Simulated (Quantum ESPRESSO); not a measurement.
# Ru (P6_3/mmc): phonons against volume, part 2 of 7

Wanted: mode Grüneisen parameters of Ru and a free-energy fit over volumes.

Experimental results on record:
- volume expansion coefficient 22 1e-6/K near room temperature (given in “Thermal equation of state of ruthenium characterized by resistively heated diamond anvil cell”, 2019, pmc:6783540)

Quantum ESPRESSO 7.5; DFT PBEsol, scalar-relativistic, plane waves, GBRV ultrasoft pseudopotentials.

So far. Step 2 (Probe on a coarse mesh): The start is under -6.4 GPa at this level and looks like a metal on this mesh.

## Step 3: Finding the static equilibrium

Phonons are second derivatives about a minimum, so cell and atoms are relaxed first, inside the symmetry of the start.

The input, relax.in:

```
&CONTROL
  calculation   = 'vc-relax'
  prefix        = 'x'
  outdir        = './tmp'
  pseudo_dir    = './pseudo'
  tprnfor       = .true.
  tstress       = .true.
  forc_conv_thr = 2.0d-05
  etot_conv_thr = 1.0d-07
  nstep         = 40
/
&SYSTEM
  ibrav       = 0
  nat         = 2
  ntyp        = 1
  ecutwfc     = 40.0
  ecutrho     = 240.0
  occupations = 'smearing'
  smearing    = 'mv'
  degauss     = 0.02
/
&ELECTRONS
  conv_thr         = 1.0d-11
  mixing_beta      = 0.7
  electron_maxstep = 100
/
&IONS
/
&CELL
  press_conv_thr = 0.1
/
ATOMIC_SPECIES
 Ru    101.0700  Ru.upf
CELL_PARAMETERS angstrom
     2.705800000    0.000000000    0.000000000
    -1.352900000    2.343291538    0.000000000
     0.000000000    0.000000000    4.281900000
ATOMIC_POSITIONS crystal
 Ru     0.333333333   0.666666667   0.250000000
 Ru     0.666666667   0.333333333   0.750000000
K_POINTS automatic
 15 15 8 0 0 0
```

On the command line:

```
$ OMP_NUM_THREADS=1 mpirun -n 8 pw.x -nk 8 -in relax.in > relax.out
```

The log of the run:

```text
[banner, memory and clock lines left out]
Program PWSCF v.7.5

     Message from routine setup:
     using ibrav=0 with symmetry is DISCOURAGED, use correct ibrav instead

     G-vector sticks info

     bravais-lattice index     =            0
     lattice parameter (alat)  =       5.1132  a.u.
     unit-cell volume          =     183.2125 (a.u.)^3
     number of atoms/cell      =            2
     number of atomic types    =            1
     number of electrons       =        32.00
     number of Kohn-Sham states=           20
     kinetic-energy cutoff     =      40.0000  Ry
     charge density cutoff     =     240.0000  Ry
     scf convergence threshold =      1.0E-11
     mixing beta               =       0.7000
     number of iterations used =            8  plain     mixing
     energy convergence thresh.=      1.0E-07
     force convergence thresh. =      2.0E-05
     press convergence thresh. =      1.0E-01
     Exchange-correlation= SLA  PW   PSX  PSC
                           (   1   4  10   8   0   0   0)
     nstep                     =           40

     celldm(1)=   5.113221  celldm(2)=   0.000000  celldm(3)=   0.000000
     celldm(4)=   0.000000  celldm(5)=   0.000000  celldm(6)=   0.000000

     crystal axes: (cart. coord. in units of alat)
               a(1) = (   1.000000   0.000000   0.000000 )
               a(2) = (  -0.500000   0.866025   0.000000 )
               a(3) = (   0.000000   0.000000   1.582489 )

     reciprocal axes: (cart. coord. in units 2 pi/alat)
               b(1) = (  1.000000  0.577350 -0.000000 )
               b(2) = (  0.000000  1.154701  0.000000 )
               b(3) = (  0.000000 -0.000000  0.631916 )

     PseudoPot. # 1 for Ru read from file:
     ./pseudo/Ru.upf
     Pseudo is Ultrasoft + core correction, Zval = 16.0
     Using radial grid of  967 points,  6 beta functions with:
                l(1) =   0
                l(2) =   0
                l(3) =   1
                l(4) =   1
                l(5) =   2
                l(6) =   2
     Q(r) pseudized with  8 coefficients,  rinner =    1.300   1.300   1.300
                                                       1.300   1.300

     atomic species   valence    mass     pseudopotential
     Ru               16.00   101.07000     Ru( 1.00)

     24 Sym. Ops., with inversion, found (12 have fractional translation)

   Cartesian axes

     site n.     atom                  positions (alat units)
         1        Ru     tau(   1) = (  -0.0000000   0.5773503   0.3956224  )
         2        Ru     tau(   2) = (   0.5000000   0.2886751   1.1868671  )

     number of k points=   135  Marzari-Vanderbilt smearing, width (Ry)=  0.0200

     Number of k-points >= 100: set verbosity='high' to print them.

     Dense  grid:    11511 G-vectors     FFT dimensions: (  25,  25,  40)

     Smooth grid:     6279 G-vectors     FFT dimensions: (  24,  24,  36)

     Initial potential from superposition of free atoms

     starting charge      30.0000, renormalised to      32.0000

     negative rho (up, down):  1.539E-01 0.000E+00
     Starting wfcs are   26 randomized atomic wfcs

     per-process dynamical memory:    18.8 Mb

     Self-consistent Calculation

     iteration #  1     ecut=    40.00 Ry     beta= 0.70
     Davidson diagonalization with overlap
     ethr =  1.00E-02,  avg # of iterations =  2.0

     negative rho (up, down):  1.511E-01 0.000E+00

     total energy              =    -387.60797018 Ry
     estimated scf accuracy    <       2.45494210 Ry

     iteration #  2     ecut=    40.00 Ry     beta= 0.70
     Davidson diagonalization with overlap
     ethr =  7.67E-03,  avg # of iterations =  2.0

     negative rho (up, down):  1.524E-01 0.000E+00

     total energy              =    -388.33176346 Ry
     estimated scf accuracy    <       0.74491973 Ry

     iteration #  3     ecut=    40.00 Ry     beta= 0.70
     Davidson diagonalization with overlap
     ethr =  2.33E-03,  avg # of iterations =  2.0

     negative rho (up, down):  1.513E-01 0.000E+00

     total energy              =    -388.49280683 Ry
     estimated scf accuracy    <       0.00078789 Ry

     iteration #  4     ecut=    40.00 Ry     beta= 0.70
     Davidson diagonalization with overlap
     ethr =  2.46E-06,  avg # of iterations =  3.3

     negative rho (up, down):  1.514E-01 0.000E+00

     total energy              =    -388.49314227 Ry
     estimated scf accuracy    <       0.00001662 Ry

     iteration #  5     ecut=    40.00 Ry     beta= 0.70
     Davidson diagonalization with overlap
     ethr =  5.19E-08,  avg # of iterations =  3.3

     negative rho (up, down):  1.514E-01 0.000E+00

     total energy              =    -388.49314501 Ry
     estimated scf accuracy    <       0.00000216 Ry

     iteration #  6     ecut=    40.00 Ry     beta= 0.70
     Davidson diagonalization with overlap
     ethr =  6.74E-09,  avg # of iterations =  2.1

     negative rho (up, down):  1.514E-01 0.000E+00

     total energy              =    -388.49314577 Ry
     estimated scf accuracy    <       0.00000042 Ry

     iteration #  7     ecut=    40.00 Ry     beta= 0.70
     Davidson diagonalization with overlap
     ethr =  1.32E-09,  avg # of iterations =  2.0

     negative rho (up, down):  1.514E-01 0.000E+00

     total energy              =    -388.49314579 Ry
     estimated scf accuracy    <       0.00000004 Ry

     iteration #  8     ecut=    40.00 Ry     beta= 0.70
     Davidson diagonalization with overlap
     ethr =  1.14E-10,  avg # of iterations =  2.0

     negative rho (up, down):  1.514E-01 0.000E+00

     total energy              =    -388.49314580 Ry
     estimated scf accuracy    <          1.3E-10 Ry

     iteration #  9     ecut=    40.00 Ry     beta= 0.70
     Davidson diagonalization with overlap
     ethr =  4.18E-13,  avg # of iterations =  4.0

     negative rho (up, down):  1.514E-01 0.000E+00

     total energy              =    -388.49314580 Ry
     estimated scf accuracy    <          7.8E-11 Ry

     iteration # 10     ecut=    40.00 Ry     beta= 0.70
     Davidson diagonalization with overlap
     ethr =  2.45E-13,  avg # of iterations =  1.0

     negative rho (up, down):  1.514E-01 0.000E+00

     total energy              =    -388.49314580 Ry
     estimated scf accuracy    <          2.7E-11 Ry

     iteration # 11     ecut=    40.00 Ry     beta= 0.70
     Davidson diagonalization with overlap
     ethr =  1.00E-13,  avg # of iterations =  2.0

     negative rho (up, down):  1.514E-01 0.000E+00

     End of self-consistent calculation

[...]
-0.00000000  -0.00000000   0.00000025           -0.00       -0.00        0.04

     Energy error            =      1.3E-09 Ry
     Gradient error          =      0.0E+00 Ry/Bohr
     Cell gradient error     =      5.3E-02 kbar

     bfgs converged in   5 scf cycles and   4 bfgs steps
     (criteria: energy <  1.0E-07 Ry, force <  2.0E-05 Ry/Bohr, cell <  1.0E-01 kbar)

     End of BFGS Geometry Optimization

     Final enthalpy           =    -388.4940423938 Ry

     File ./tmp/x.bfgs deleted, as requested
Begin final coordinates
     new unit-cell volume =    179.47360 a.u.^3 (    26.59524 Ang^3 )
     density =     12.62111 g/cm^3

CELL_PARAMETERS (angstrom)
   2.688807084   0.000000000  -0.000000000
  -1.344403542   2.328575241  -0.000000000
  -0.000000000  -0.000000000   4.247702117

ATOMIC_POSITIONS (crystal)
Ru               0.3333333330        0.6666666670        0.2500000000
Ru               0.6666666670        0.3333333330        0.7500000000
End final coordinates

     Writing config-only to output data dir ./tmp/x.save/ :
     XML data file

     Final scf calculation at the relaxed structure.
     The G-vectors are recalculated for the final unit cell
     Results may differ from those at the preceding step.

     G-vector sticks info

     bravais-lattice index     =            0
     lattice parameter (alat)  =       5.1132  a.u.
     unit-cell volume          =     179.4736 (a.u.)^3
     number of atoms/cell      =            2
     number of atomic types    =            1
     number of electrons       =        32.00
     number of Kohn-Sham states=           20
     kinetic-energy cutoff     =      40.0000  Ry
     charge density cutoff     =     240.0000  Ry
     scf convergence threshold =      1.0E-13
     mixing beta               =       0.7000
     number of iterations used =            8  plain     mixing
     press convergence thresh. =      1.0E-01
     Exchange-correlation= SLA  PW   PSX  PSC
                           (   1   4  10   8   0   0   0)

     celldm(1)=   5.113221  celldm(2)=   0.000000  celldm(3)=   0.000000
     celldm(4)=   0.000000  celldm(5)=   0.000000  celldm(6)=   0.000000

     crystal axes: (cart. coord. in units of alat)
               a(1) = (   0.993720   0.000000  -0.000000 )
               a(2) = (  -0.496860   0.860587  -0.000000 )
               a(3) = (  -0.000000  -0.000000   1.569851 )

     reciprocal axes: (cart. coord. in units 2 pi/alat)
               b(1) = (  1.006320  0.580999  0.000000 )
               b(2) = ( -0.000000  1.161998  0.000000 )
               b(3) = (  0.000000  0.000000  0.637003 )

     PseudoPot. # 1 for Ru read from file:
     ./pseudo/Ru.upf
     Pseudo is Ultrasoft + core correction, Zval = 16.0
     Using radial grid of  967 points,  6 beta functions with:
                l(1) =   0
                l(2) =   0
                l(3) =   1
                l(4) =   1
                l(5) =   2
                l(6) =   2
     Q(r) pseudized with  8 coefficients,  rinner =    1.300   1.300   1.300
                                                       1.300   1.300

     atomic species   valence    mass     pseudopotential
     Ru               16.00   101.07000     Ru( 1.00)

     24 Sym. Ops., with inversion, found (12 have fractional translation)

   Cartesian axes

     site n.     atom                  positions (alat units)
         1        Ru     tau(   1) = (  -0.0000000   0.5737244   0.3924627  )
         2        Ru     tau(   2) = (   0.4968599   0.2868622   1.1773881  )

     number of k points=   135  Marzari-Vanderbilt smearing, width (Ry)=  0.0200

     Number of k-points >= 100: set verbosity='high' to print them.

     Dense  grid:    11307 G-vectors     FFT dimensions: (  25,  25,  40)

     Smooth grid:     6099 G-vectors     FFT dimensions: (  24,  24,  36)

     Initial potential from superposition of free atoms

     starting charge      30.0000, renormalised to      32.0000

[...]
Starting wfcs are   26 randomized atomic wfcs

     per-process dynamical memory:    25.4 Mb

     Self-consistent Calculation

[...]
total energy              =    -388.49401297 Ry
[...]
iteration #  6     ecut=    40.00 Ry     beta= 0.70
     Davidson diagonalization with overlap
     ethr =  9.56E-09,  avg # of iterations =  2.8

[...]
total energy              =    -388.49401430 Ry
     estimated scf accuracy    <       0.00000093 Ry

     iteration #  7     ecut=    40.00 Ry     beta= 0.70
     Davidson diagonalization with overlap
     ethr =  2.91E-09,  avg # of iterations =  2.0

[...]
total energy              =    -388.49401437 Ry
     estimated scf accuracy    <       0.00000007 Ry

     iteration #  8     ecut=    40.00 Ry     beta= 0.70
     Davidson diagonalization with overlap
     ethr =  2.07E-10,  avg # of iterations =  2.1

     negative rho (up, down):  1.515E-01 0.000E+00

     total energy              =    -388.49401438 Ry
     estimated scf accuracy    <          1.8E-10 Ry

     iteration #  9     ecut=    40.00 Ry     beta= 0.70
     Davidson diagonalization with overlap
     ethr =  5.69E-13,  avg # of iterations =  4.9

     negative rho (up, down):  1.515E-01 0.000E+00

     total energy              =    -388.49401438 Ry
     estimated scf accuracy    <          1.3E-09 Ry

     iteration # 10     ecut=    40.00 Ry     beta= 0.70
     Davidson diagonalization with overlap
     ethr =  5.69E-13,  avg # of iterations =  1.5

     negative rho (up, down):  1.515E-01 0.000E+00

     total energy              =    -388.49401438 Ry
     estimated scf accuracy    <          7.8E-10 Ry

     iteration # 11     ecut=    40.00 Ry     beta= 0.70
     Davidson diagonalization with overlap
     ethr =  5.69E-13,  avg # of iterations =  2.0

     negative rho (up, down):  1.515E-01 0.000E+00

     total energy              =    -388.49401438 Ry
     estimated scf accuracy    <          9.5E-12 Ry

     iteration # 12     ecut=    40.00 Ry     beta= 0.70
     Davidson diagonalization with overlap
     ethr =  1.00E-13,  avg # of iterations =  2.0

     negative rho (up, down):  1.515E-01 0.000E+00

     total energy              =    -388.49401438 Ry
     estimated scf accuracy    <          1.7E-13 Ry

     iteration # 13     ecut=    40.00 Ry     beta= 0.70
     Davidson diagonalization with overlap
     ethr =  1.00E-13,  avg # of iterations =  1.0

     negative rho (up, down):  1.515E-01 0.000E+00

     End of self-consistent calculation

     Number of k-points >= 100: set verbosity='high' to print the bands.

     the Fermi energy is    24.2285 ev

!    total energy              =    -388.49401438 Ry
     estimated scf accuracy    <          1.7E-14 Ry
     smearing contrib. (-TS)   =       0.00012033 Ry
     internal energy E=F+TS    =    -388.49413471 Ry

     The total energy is F=E-TS. E is the sum of the following terms:
     one-electron contribution =     -61.86256571 Ry
     hartree contribution      =      55.19767935 Ry
     xc contribution           =     -51.58797824 Ry
     ewald contribution        =    -330.24127011 Ry

     convergence has been achieved in  13 iterations

     negative rho (up, down):  1.515E-01 0.000E+00

     Forces acting on atoms (cartesian axes, Ry/au):

     atom    1 type  1   force =     0.00000000    0.00000000    0.00000000
     atom    2 type  1   force =     0.00000000    0.00000000    0.00000000

     Total force =     0.000000     Total SCF correction =     0.000000

     Computing stress (Cartesian axis) and pressure

     negative rho (up, down):  1.515E-01 0.000E+00
          total   stress  (Ry/bohr**3)                   (kbar)     P=        0.15
   0.00000100   0.00000000   0.00000000            0.15        0.00        0.00
   0.00000000   0.00000100   0.00000000            0.00        0.15        0.00
   0.00000000   0.00000000   0.00000104            0.00        0.00        0.15

     XML data file, charge density, pseudopotentials, collected wavefunctions
```

Wall time 24 s (8 MPI ranks of Intel Xeon 6975P-C (Granite Rapids), shared host); 2.5 min of CPU time.

The steps of the relaxation:

```
step  energy less that of the first step (eV)  largest force (eV/Å)  volume (Å³)
   1                                   0.0000                0.0000        27.15
   2                                  -0.0060                0.0000        26.21
   3                                  -0.0122                0.0000        26.61
   4                                  -0.0122                0.0000        26.60
   5                                  -0.0122                0.0000        26.60
   6                                  -0.0118                0.0000        26.60
```

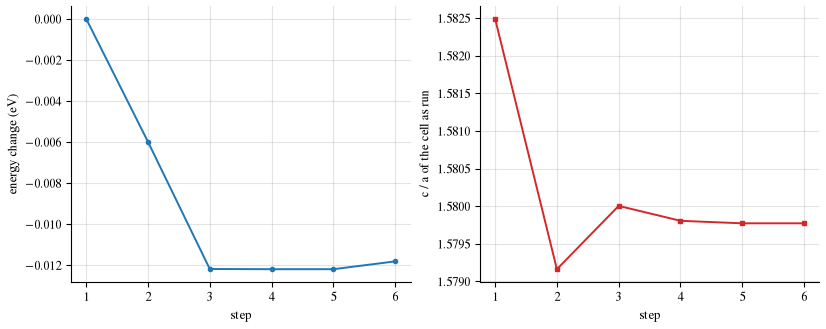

Energy and cell shape along the relaxation.

```
conventional cell, symmetrised  before  after  change
                         a (Å)   2.706  2.689  -0.6 %
                         b (Å)   2.706  2.689  -0.6 %
                         c (Å)   4.282  4.248  -0.8 %
              volume (Å³/atom)   13.57  13.30  -2.0 %
```

The relaxed structure:

```xyz
2
Lattice="2.6888 0.0000 0.0000 -1.3444 2.3286 0.0000 0.0000 0.0000 4.2477" Properties=species:S:1:pos:R:3 pbc="T T T"
Ru    0.0000    1.5524    1.0619
Ru    1.3444    0.7762    3.1858
```

Numbers from this step:

```yaml
volume_per_atom: 13.30 Å³
pressure: 0.015 GPa
```

After the last step pw.x solved the final cell once more on a basis chosen for it, which moves the energy without moving the atoms.

(Part 2 of 7 ends here.)

[Logs are printed without paths, hosts, clocks, repeated set-up lines and the standing remarks that a program may print on its own settings, such as how far it seeks lower states.]

[Hosts, paths, dates, database ids (printed as entryN), source tags and the programs' standing remarks are cut or masked in the printed files.]

[A step with changed settings may run another functional than the one named; its input shows which.]

[Pressures of single members of a volume series are the stress at the run's cutoff; with an incomplete basis they can lie off −dE/dV of the same runs, and they are not shown converged.]
